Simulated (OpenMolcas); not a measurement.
# Ho²⁺ among point charges: CASSCF levels and susceptibility

How does a field of 4 point charges split the states of Ho²⁺, and what χT follows?

Method: state-averaged CASSCF, spin-orbit coupling by RASSI with atomic mean-field integrals. Code: OpenMolcas 26.06.

## 1. The atom as given

| Property | Result |
| --- | --- |
| Species | Ho²⁺ (holmium, Z = 67, 65 electrons) |
| Basis | ANO-RCC-VDZP [7s6p4d2f1g], 68 functions |
| Scalar Hamiltonian | DKH2, point nucleus |
| Inactive shells | 1s 2s 2p 3s 3p 3d 4s 4p 4d 5s 5p |
| Active space | 11 electrons in 7 orbitals (4f) |
| Some configurations of this space | 4f11 |
| Orbitals | optimised for the highest spin of each parity, averaged over all roots |

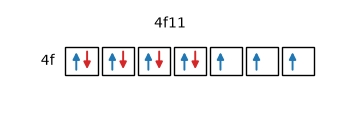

Occupation of the outer shells (arrows by Hund's rule).

The ion sits among 4 point charges of -1.5 e arranged as a tetrahedron (Td), 2.66 Å from the ion.

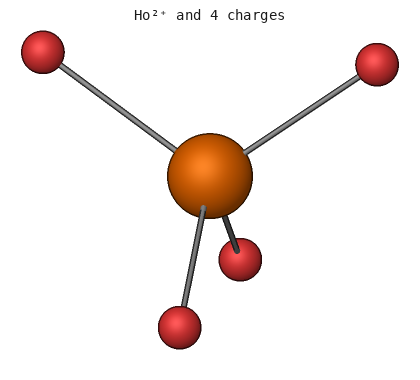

The ion and the point charges (red).

Each step is its own input file, run in one work folder so that later steps find the files of earlier ones. Labels, J, g values, rates, χT and fits are worked out afterwards by a script from the matrices that RASSI stores.

## 2. Basis and integrals

File a.inp:

```
&GATEWAY
Coord
1

Ho 0.0 0.0 0.0
Basis=ANO-RCC-VDZP
Group=NoSym
NoMove
AngMom=0.0 0.0 0.0
AMFI
XField
4 Angstrom 0
1.535752 1.535752 1.535752 -1.500000
1.535752 -1.535752 -1.535752 -1.500000
-1.535752 1.535752 -1.535752 -1.500000
-1.535752 -1.535752 1.535752 -1.500000
&SEWARD
```

The run is started by

```bash
$ OMP_NUM_THREADS=1 MOLCAS_MEM=2252 MOLCAS_PROJECT=a pymolcas a.inp > a.log
```

Standard output:

```text
Basis set label: HO.ANO-RCC...7S6P4D2F1G.

      Electronic valence basis set:
      ------------------
      Associated Effective Charge  67.000000 au
      Associated Actual Charge     67.000000 au
      Nuclear Model: Point charge

      Shell  nPrim  nBasis  Cartesian Spherical Contaminant
         s      25       7        X
         p      22       6        X
         d      15       4                 X
         f      11       2                 X
         g       4       1                 X
                  Relativistic Douglas-Kroll-Hess integrals:
                    - DKH order of Hamiltonian: 2
                    - DKH order of Properties : 0
                  Atomic mean-field integrals
```

## 3. Reference wave functions, quartets, 35 roots

File a.inp:

```
&RASSCF
FileOrb=start.orb
Symmetry=1
Spin=4
nActEl=11 0 0
Inactive=27
Ras2=7
CIRoot=35 35 1
SDav=35
CIMx=300
Iter=120 100
PrWF=0.3
OrbListing=Nothing
MaxOrb=0
>>> COPY $Project.JobIph JOB001
```

The run is started by

```bash
$ OMP_NUM_THREADS=1 MOLCAS_MEM=2252 MOLCAS_PROJECT=a pymolcas a.inp > a.log
```

start.orb holds the contracted functions of the basis, ordered by shell, or the orbitals of the step before.

Standard output:

```text
Wave function specifications:
      -----------------------------

      Number of closed shell electrons          54
      Number of electrons in active shells      11
      Max number of holes in RAS1 space          0
      Max nr of electrons in RAS3 space          0
      Number of inactive orbitals               27
      Number of active orbitals                  7
      Number of secondary orbitals              34
      Spin quantum number                      1.5
      State symmetry                             1
Orbital specifications:
      -----------------------

      Symmetry species                           1
                                                 a
      Frozen orbitals                            0
      Inactive orbitals                         27
      Active orbitals                            7
      RAS1 orbitals                              0
      RAS2 orbitals                              7
      RAS3 orbitals                              0
      Secondary orbitals                        34
      Deleted orbitals                           0
      Number of basis functions                 68
      Number of CSFs                            35
      Number of root(s) required                35
      Iter CI   SX   CI       RASSCF       Energy    max ROT     max BLB   max BLB  Level Ln srch  Step   QN
          iter iter root      energy       change     param      element    value   shift minimum  type update
 Nr of preliminary CI iterations:   1
      Total energies have been shifted. Add               -12000.00 au
        1   1    9    0  -606.55044742    0.00E+00  -2.49E-02   31  56 1 -1.21E-01*  0.30   0.00    SX    NO
        2   1    9    0  -606.55118864   -7.41E-04* -2.74E-02   29  54 1  1.30E-01*  0.11   0.00    SX    NO
        3   1    9    0  -606.54451370    6.67E-03* -3.18E-02   31  56 1 -1.57E-01*  0.34   0.00    SX    NO
        4   1    9    0  -606.53993982    4.57E-03*  3.69E-02   33  58 1  1.75E-01*  0.08   0.00    SX    NO
        5   1    9    0  -606.52698132    1.30E-02* -2.49E-02   31  56 1 -2.09E-01*  0.38   0.45    SX   YES
        6   1    9    0  -606.56482728   -3.78E-02*  4.96E-03   33  58 1  4.81E-02*  0.17   0.81    QN   YES
        7   1    8    0  -606.56692712   -2.10E-03*  1.33E-03   29  54 1 -4.00E-03*  0.21   0.93    QN   YES
        8   1    7    0  -606.56695037   -2.32E-05*  9.42E-04   31  43 1 -7.30E-04*  0.21   1.23    QN   YES
        9   1    7    0  -606.56695424   -3.87E-06*  5.79E-04   33  58 1  3.99E-04*  0.21   1.62    LS   YES
       10   1    7    0  -606.56695490   -6.58E-07* -2.33E-04   33  58 1  7.11E-04*  0.21   1.00    QN   YES
       11   1    6    0  -606.56695558   -6.81E-07* -1.08E-04   33  58 1  2.00E-04*  0.21   1.46    LS   YES
       12   1    6    0  -606.56695565   -7.61E-08*  6.65E-05   29  35 1 -5.59E-05   0.21   1.00    QN   YES
       13   1    6    0  -606.56695567   -1.40E-08*  7.34E-05   29  35 1 -3.00E-05   0.21   1.94    QN   YES
       14   1    4    0  -606.56695567   -5.33E-09  -5.85E-06   29  36 1  6.21E-06   0.21   1.05    QN   YES
      Convergence after 14 iterations
       15   1    4    0  -606.56695567   -1.29E-10  -5.85E-06   29  36 1  1.85E-06   0.21   1.05    QN   YES
      Natural orbitals and occupation numbers for root  1
      sym 1:   1.164000   2.000000   1.836000   1.836000   1.164000   1.164000   1.836000
      Natural orbitals and occupation numbers for root  2
      sym 1:   1.404530   1.598277   1.452904   1.989822   1.479035   1.549988   1.525444
      Natural orbitals and occupation numbers for root  3
      sym 1:   1.849739   1.241475   1.661271   1.288831   1.718756   1.465204   1.774725
::    RASSCF root number  1 Total energy: -12606.64376458
::    RASSCF root number  2 Total energy: -12606.64374656
::    RASSCF root number  3 Total energy: -12606.64374656
::    RASSCF root number  4 Total energy: -12606.64374656
::    RASSCF root number  5 Total energy: -12606.64373746
::    RASSCF root number  6 Total energy: -12606.64373746
::    RASSCF root number  7 Total energy: -12606.64348432
::    RASSCF root number  8 Total energy: -12606.64348432
::    RASSCF root number  9 Total energy: -12606.64348432
::    RASSCF root number 10 Total energy: -12606.64346245
::    RASSCF root number 11 Total energy: -12606.64346245
::    RASSCF root number 12 Total energy: -12606.64346245
::    RASSCF root number 13 Total energy: -12606.64342342
::    RASSCF root number 14 Total energy: -12606.56710951
::    RASSCF root number 15 Total energy: -12606.56710951
::    RASSCF root number 16 Total energy: -12606.56710951
::    RASSCF root number 17 Total energy: -12606.56695971
::    RASSCF root number 18 Total energy: -12606.56689418
::    RASSCF root number 19 Total energy: -12606.56689418
::    RASSCF root number 20 Total energy: -12606.56689418
::    RASSCF root number 21 Total energy: -12606.56668009
::    RASSCF root number 22 Total energy: -12606.52349655
::    RASSCF root number 23 Total energy: -12606.52349655
::    RASSCF root number 24 Total energy: -12606.52349655
::    RASSCF root number 25 Total energy: -12606.52312994
::    RASSCF root number 26 Total energy: -12606.52312994
::    RASSCF root number 27 Total energy: -12606.52297791
::    RASSCF root number 28 Total energy: -12606.52297791
::    RASSCF root number 29 Total energy: -12606.52297791
::    RASSCF root number 30 Total energy: -12606.52276159
```

## 4. Reference wave functions, doublets, 112 roots

File a.inp:

```
&RASSCF
FileOrb=start.orb
Symmetry=1
Spin=2
nActEl=11 0 0
Inactive=27
Ras2=7
CIRoot=112 112 1
SDav=112
CIMx=300
Iter=120 100
PrWF=0.3
OrbListing=Nothing
MaxOrb=0
CIOnly
>>> COPY $Project.JobIph JOB002
```

Standard output:

```text
Wave function specifications:
      -----------------------------

      Number of closed shell electrons          54
      Number of electrons in active shells      11
      Max number of holes in RAS1 space          0
      Max nr of electrons in RAS3 space          0
      Number of inactive orbitals               27
      Number of active orbitals                  7
      Number of secondary orbitals              34
      Spin quantum number                      0.5
      State symmetry                             1
Orbital specifications:
      -----------------------

      Symmetry species                           1
                                                 a
      Frozen orbitals                            0
      Inactive orbitals                         27
      Active orbitals                            7
      RAS1 orbitals                              0
      RAS2 orbitals                              7
      RAS3 orbitals                              0
      Secondary orbitals                        34
      Deleted orbitals                           0
      Number of basis functions                 68
      Number of CSFs                           112
      Number of root(s) required               112
      Iter CI   SX   CI       RASSCF       Energy    max ROT     max BLB   max BLB  Level Ln srch  Step   QN
          iter iter root      energy       change     param      element    value   shift minimum  type update
 Nr of preliminary CI iterations:   1
        1   1    0    0-12606.45150795    0.00E+00   0.00E+00   28  53 1 -1.09E-02*  0.00   0.00    SX    NO
      Natural orbitals and occupation numbers for root  1
      sym 1:   1.592770   1.587494   1.575947   1.591536   1.524486   1.577568   1.550199
      Natural orbitals and occupation numbers for root  2
      sym 1:   1.576927   1.588170   1.592009   1.524130   1.591594   1.550711   1.576459
      Natural orbitals and occupation numbers for root  3
      sym 1:   1.524486   1.592839   1.550209   1.577666   1.575834   1.587520   1.591446
::    RASSCF root number  1 Total energy: -12606.56858778
::    RASSCF root number  2 Total energy: -12606.56858778
::    RASSCF root number  3 Total energy: -12606.56858778
::    RASSCF root number  4 Total energy: -12606.56857875
::    RASSCF root number  5 Total energy: -12606.56857875
::    RASSCF root number  6 Total energy: -12606.56854733
::    RASSCF root number  7 Total energy: -12606.56854733
::    RASSCF root number  8 Total energy: -12606.56854733
::    RASSCF root number  9 Total energy: -12606.56852328
::    RASSCF root number 10 Total energy: -12606.56852328
::    RASSCF root number 11 Total energy: -12606.56852328
::    RASSCF root number 12 Total energy: -12606.54366710
::    RASSCF root number 13 Total energy: -12606.54366710
::    RASSCF root number 14 Total energy: -12606.54366710
::    RASSCF root number 15 Total energy: -12606.54356309
::    RASSCF root number 16 Total energy: -12606.54356309
::    RASSCF root number 17 Total energy: -12606.54352922
::    RASSCF root number 18 Total energy: -12606.54352922
::    RASSCF root number 19 Total energy: -12606.54352922
::    RASSCF root number 20 Total energy: -12606.54348476
::    RASSCF root number 21 Total energy: -12606.53040587
::    RASSCF root number 22 Total energy: -12606.53040587
::    RASSCF root number 23 Total energy: -12606.53040587
::    RASSCF root number 24 Total energy: -12606.53038606
::    RASSCF root number 25 Total energy: -12606.53038606
::    RASSCF root number 26 Total energy: -12606.53038606
::    RASSCF root number 27 Total energy: -12606.53014382
::    RASSCF root number 28 Total energy: -12606.53008294
::    RASSCF root number 29 Total energy: -12606.53008294
::    RASSCF root number 30 Total energy: -12606.53008294
```

CIOnly: the orbitals of an earlier block are kept, and only the CI is solved.

[end of part 1 of 2]

Cost: the OpenMolcas run behind this took 28 s of wall time on one thread of Arm Neoverse V2. The host was shared with other jobs.
